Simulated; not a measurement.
# BSi2H+ (doublet): from Hartree-Fock to the top rungs, cc-pVDZ

How much of the correlation energy of BSi2H+ (doublet) does each wave-function method recover here?

Computed with an electronic-structure code, Gaussian basis. Level: cc-pVDZ, core rule «outside noble gas», up to 11 orbitals frozen.

To be run: UHF; CCSD(T) on ROHF; CCSD(T) on UHF; BCCD(T) on ROHF; CISD; CCSDT(Q) on ROHF; CCSDT(Q) on UHF; CASSCF and MRCISD+Q, 9 electrons in 9 orbitals; CASSCF and NEVPT2, 9 electrons in 9 orbitals.

15 further runs of the same task are left out: 6 that didn't finish, 9 set aside as unsound or not needed.

## Step 1: What is computed

The geometry is a PBE0/def2-TZVP stationary point (not a proven minimum) of the parent state, kept for this charge and spin.

4 atoms, charge 1, spin multiplicity 2.

Atoms are counted from 1 here; the program's logs count them from 0.

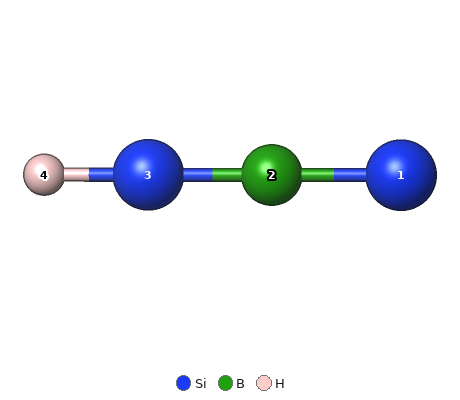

The geometry (silicon blue, boron green, hydrogen pink); atoms are numbered from 1 in the order of the file.

In the tables R marks a restricted open-shell determinant and U an unrestricted one; 'frontier' is the active space of 9 electrons in 9 orbitals; energies count from the table's Hartree-Fock row.

## Step 2: UHF

in.yaml reads:

```yaml
crystal:
  periodic: [false, false, false]
  atoms:
    - {symbol: Si, position_ang: [0.000000, 0.000000, -2.622600]}
    - {symbol: B, position_ang: [0.000000, 0.000000, -0.786100]}
    - {symbol: Si, position_ang: [0.000000, 0.000000, 0.965500]}
    - {symbol: H, position_ang: [0.000000, 0.000000, 2.443200]}
basis:
  gaussian: {orbitals: cc-pVDZ}
total_charge: 1
magnetization: {spin_polarized: true, initial_magnetization: 1}
hamiltonian: {xc: hf}
output: {orbitals: {seedname: orbitals}}
```

On the command line:

```sh
$ dft run in.yaml --threads 1 --pin off --events-out ev --progress --plain --max-ram 2393MiB
```

Log:

```text
Functional definition: HF
  name "HF"
  cite "Fock, Z. Phys. 61, 126 (1930) doi:10.1007/BF01340294"
  parent pbe
  exchange = exact_x
  correlation = 0
545 factors; integrals over basis functions are off by at most 1.2e-3 eV
mean field evaluation 1: about -16393.5565 eV, gradient 2.3e1 eV
mean field evaluation 2: about -16393.6653 eV, gradient 2.3e1 eV
mean field evaluation 4: about -16398.0808 eV, gradient 4.1e0 eV
mean field evaluation 8: about -16398.3299 eV, gradient 7.8e-1 eV
mean field evaluation 16: about -16399.5884 eV, gradient 1.1e-2 eV
mean field evaluation 32: about -16400.0323 eV, gradient 4.5e-2 eV
mean field evaluation 64: about -16399.5884 eV, gradient 7.0e-6 eV
mean field evaluation 96: about -16397.2845 eV, gradient 8.5e0 eV
mean field evaluation 128: about -16398.0277 eV, gradient 5.7e0 eV
mean field evaluation 160: about -16396.5681 eV, gradient 9.5e0 eV
mean field evaluation 192: about -16400.0323 eV, gradient 1.8e-2 eV
mean field evaluation 224: about -16398.9998 eV, gradient 2.9e-2 eV
mean field evaluation 256: about -16398.9996 eV, gradient 6.8e-2 eV
mean field evaluation 288: about -16397.0265 eV, gradient 5.9e0 eV
mean field evaluation 320: about -16398.1973 eV, gradient 2.4e0 eV
mean field evaluation 352: about -16398.3717 eV, gradient 8.6e-1 eV
mean field evaluation 384: about -16400.0246 eV, gradient 7.3e-5 eV
mean field -16400.06313031 eV, -602.6912036770 hartree, gradient 1.1e-5 eV, S^2 1.511376; 11 other end points of the search recorded, 0 dependent functions left out
reference -16400.06313031 eV, -602.6912036770 hartree; 17, 16 occupied and 38, 39 virtual orbitals, 545 factors
Total energy: -16400.06313031 eV, -602.6912036770 hartree
```

It took 4.1 s on 1 thread of Arm Neoverse V2, shared host.

From the report: ⟨S²⟩ of the determinant 1.511 (pure doublet: 0.75). The determinant is far from a pure spin state, so its energy mixes those of several spin states (harmless only where they are near-degenerate, as at dissociation).

## Step 3: CCSD(T) on ROHF

Edit in.yaml of step 2 so:

```diff
@@ -10,4 +10,3 @@
 total_charge: 1
-magnetization: {spin_polarized: true, initial_magnetization: 1}
-hamiltonian: {xc: hf}
-output: {orbitals: {seedname: orbitals}}
+magnetization: {spin_polarized: false, initial_magnetization: 1}
+correlation: {method: ccsd_t, electrons: outside_noble_gas}
```

The command is unchanged.

Log, cut to the lines that bear on the results:

```text
Functional definition: HF
  name "HF"
  cite "Fock, Z. Phys. 61, 126 (1930) doi:10.1007/BF01340294"
  parent pbe
[...]
545 factors; integrals over basis functions are off by at most 1.2e-3 eV
[...]
mean field -16399.78152215 eV, -602.6808547679 hartree, gradient 2.9e-6 eV, S^2 0.750000; 12 other end points of the search recorded, 0 dependent functions left out
[...]
determinant -16399.78152215 eV, -602.6808547679 hartree, with singles and doubles -16406.66419632 eV, -602.9337883783 hartree
determinant -16398.17209776 eV, -602.6217095123 hartree, with singles and doubles -16405.73188492 eV, -602.8995265663 hartree
determinant -16397.49252512 eV, -602.5967356785 hartree, with singles and doubles -16404.18961926 eV, -602.8428493487 hartree
determinant -16396.84476156 eV, -602.5729308068 hartree, with singles and doubles -16404.04086298 eV, -602.8373826564 hartree
determinant -16394.10935746 eV, -602.4724065602 hartree, with singles and doubles -16402.16911708 eV, -602.7685972632 hartree
determinant -16399.68493938 eV, -602.6773054166 hartree, with singles and doubles -16406.65819269 eV, -602.9335677489 hartree
determinant -16399.68493938 eV, -602.6773054166 hartree, with singles and doubles -16406.66274074 eV, -602.9337348866 hartree
determinant -16399.78152215 eV, -602.6808547679 hartree, with singles and doubles -16406.66409282 eV, -602.9337845747 hartree
unrestricted determinant -16400.06313031 eV, -602.6912036770 hartree, S^2 1.5114
11 core orbitals not correlated: weight in the atoms' cores, before any rotation towards them, 1.000 or more for the frozen orbitals, at most 0.000 for the correlated occupied ones
reference -16399.78152215 eV, -602.6808547679 hartree; 6, 5 occupied and 38, 39 virtual orbitals, 545 factors
second order -5.78281848 eV of doubles, -0.03206682 eV of singles
cycle   1  -6.88257171 eV  change   -1.0e-6 eV  update   4.1e-6
perturbative correction -0.39229676 eV, -0.0144166401 hartree
Total energy: -16407.05639062 eV, -602.9482012531 hartree
```

Wall time 18 s (1 thread of Arm Neoverse V2, shared host).

From the report: correlation -7.2749 eV; T1 0.024; largest double amplitude 0.13.

## Step 4: CCSD(T) on UHF

Edit in.yaml of step 3 so:

```diff
@@ -10,3 +10,3 @@
 total_charge: 1
-magnetization: {spin_polarized: false, initial_magnetization: 1}
+magnetization: {spin_polarized: true, initial_magnetization: 1}
 correlation: {method: ccsd_t, electrons: outside_noble_gas}
```

Launched as before.

Log, cut to the lines that bear on the results:

```text
Functional definition: HF
  name "HF"
  cite "Fock, Z. Phys. 61, 126 (1930) doi:10.1007/BF01340294"
  parent pbe
[...]
545 factors; integrals over basis functions are off by at most 1.2e-3 eV
[...]
mean field -16400.06313031 eV, -602.6912036770 hartree, gradient 2.1e-6 eV, S^2 1.511376; 40 other end points of the search recorded, 0 dependent functions left out
determinant -16400.06313031 eV, -602.6912036770 hartree, with singles and doubles -16406.58686443 eV, -602.9309464837 hartree
determinant -16400.02461977 eV, -602.6897884405 hartree, with singles and doubles -16406.60417488 eV, -602.9315826312 hartree
determinant -16400.02183280 eV, -602.6896860213 hartree, with singles and doubles -16406.61231656 eV, -602.9318818322 hartree
determinant -16399.58839548 eV, -602.6737574937 hartree, with singles and doubles -16405.84693119 eV, -602.9037544389 hartree
[...]
determinant -16397.20799904 eV, -602.5862795380 hartree, with singles and doubles -16402.96937242 eV, -602.7980061044 hartree
determinant -16400.06313031 eV, -602.6912036770 hartree, with singles and doubles -16406.63443221 eV, -602.9326945674 hartree
determinant -16400.02461977 eV, -602.6897884405 hartree, with singles and doubles -16406.63860019 eV, -602.9328477379 hartree
determinant -16400.02183280 eV, -602.6896860213 hartree, with singles and doubles -16406.63961518 eV, -602.9328850381 hartree
11 core orbitals not correlated: weight in the atoms' cores, before any rotation towards them, 1.000 or more for the frozen orbitals, at most 0.000 for the correlated occupied ones
reference -16400.02183280 eV, -602.6896860213 hartree; 6, 5 occupied and 38, 39 virtual orbitals, 545 factors
second order -5.13617899 eV of doubles, -0.00000000 eV of singles
cycle   1  -6.61778180 eV  change    5.8e-7 eV  update   4.5e-6
perturbative correction -0.36788573 eV, -0.0135195512 hartree
Total energy: -16407.00750033 eV, -602.9464045681 hartree
```

It took 40 s on 1 thread of Arm Neoverse V2, shared host.

From the report: ⟨S²⟩ of the determinant 1.279 (pure doublet: 0.75); correlation -6.9857 eV; T1 0.082; largest double amplitude 0.14. The determinant is far from a pure spin state, so its energy mixes those of several spin states (harmless only where they are near-degenerate, as at dissociation).

## Step 5: BCCD(T) on ROHF

Edit in.yaml of step 4 so:

```diff
@@ -10,3 +10,3 @@
 total_charge: 1
-magnetization: {spin_polarized: true, initial_magnetization: 1}
-correlation: {method: ccsd_t, electrons: outside_noble_gas}
+magnetization: {spin_polarized: false, initial_magnetization: 1}
+correlation: {method: bccd_t, electrons: outside_noble_gas}
```

Launched as before.

Log, cut to the lines that bear on the results:

```text
Functional definition: HF
  name "HF"
  cite "Fock, Z. Phys. 61, 126 (1930) doi:10.1007/BF01340294"
  parent pbe
[...]
545 factors; integrals over basis functions are off by at most 1.2e-3 eV
[...]
mean field -16399.78152215 eV, -602.6808547679 hartree, gradient 2.9e-6 eV, S^2 0.750000; 12 other end points of the search recorded, 0 dependent functions left out
[...]
determinant -16399.78152215 eV, -602.6808547679 hartree, with singles and doubles -16406.66419632 eV, -602.9337883783 hartree
determinant -16398.17209776 eV, -602.6217095123 hartree, with singles and doubles -16405.73188492 eV, -602.8995265663 hartree
determinant -16397.49252512 eV, -602.5967356785 hartree, with singles and doubles -16404.18961926 eV, -602.8428493487 hartree
determinant -16396.84476156 eV, -602.5729308068 hartree, with singles and doubles -16404.04086298 eV, -602.8373826564 hartree
[...]
determinant -16399.68493938 eV, -602.6773054166 hartree, with singles and doubles -16406.65819269 eV, -602.9335677489 hartree
determinant -16399.68493938 eV, -602.6773054166 hartree, with singles and doubles -16406.66274074 eV, -602.9337348866 hartree
determinant -16399.78152215 eV, -602.6808547679 hartree, with singles and doubles -16406.66409282 eV, -602.9337845747 hartree
unrestricted determinant -16400.06313031 eV, -602.6912036770 hartree, S^2 1.5114
11 core orbitals not correlated: weight in the atoms' cores, before any rotation towards them, 1.000 or more for the frozen orbitals, at most 0.000 for the correlated occupied ones
reference -16399.78152215 eV, -602.6808547679 hartree; 6, 5 occupied and 38, 39 virtual orbitals, 545 factors
second order -5.78281848 eV of doubles, -0.03206682 eV of singles
cycle   1  -6.86404142 eV  change    1.9e-2 eV  update   7.8e-3
[...]
cycle  13  -6.86550459 eV  change   -5.3e-6 eV  update   8.6e-6
perturbative correction -0.41114060 eV, -0.0151091383 hartree
Total energy: -16407.05816734 eV, -602.9482665462 hartree
```

Run time: 17 s. Hardware: 1 thread of Arm Neoverse V2, shared host.

From the report: correlation -7.2766 eV; largest double amplitude 0.13.

## Step 6: CISD

Edit in.yaml of step 5 so:

```diff
@@ -11,2 +11,2 @@
 magnetization: {spin_polarized: false, initial_magnetization: 1}
-correlation: {method: bccd_t, electrons: outside_noble_gas}
+correlation: {active_space: {ras: {orbitals: [5, 1, 38], electrons: 11, max_holes: 2, max_particles: 2}, fixed_orbitals: true}}
```

Same command.

Log, cut to the lines that bear on the results:

```text
Functional definition: HF
  name "HF"
  cite "Fock, Z. Phys. 61, 126 (1930) doi:10.1007/BF01340294"
  parent pbe
[...]
545 factors; integrals over basis functions are off by at most 1.2e-3 eV
[...]
mean field -16399.78152215 eV, -602.6808547679 hartree, gradient 2.9e-6 eV, S^2 0.750000; 10 other end points of the search recorded, 0 dependent functions left out
reference -16399.78152215 eV, -602.6808547679 hartree; 17, 16 occupied and 38, 39 virtual orbitals, 545 factors
state -16405.90594058 eV, -602.9059229939 hartree
Total energy: -16405.90594058 eV, -602.9059229939 hartree
```

It took 4.1 s on 1 thread of Arm Neoverse V2, shared host.

From the report: 26,939 determinants.

[end of part 1 of 2]
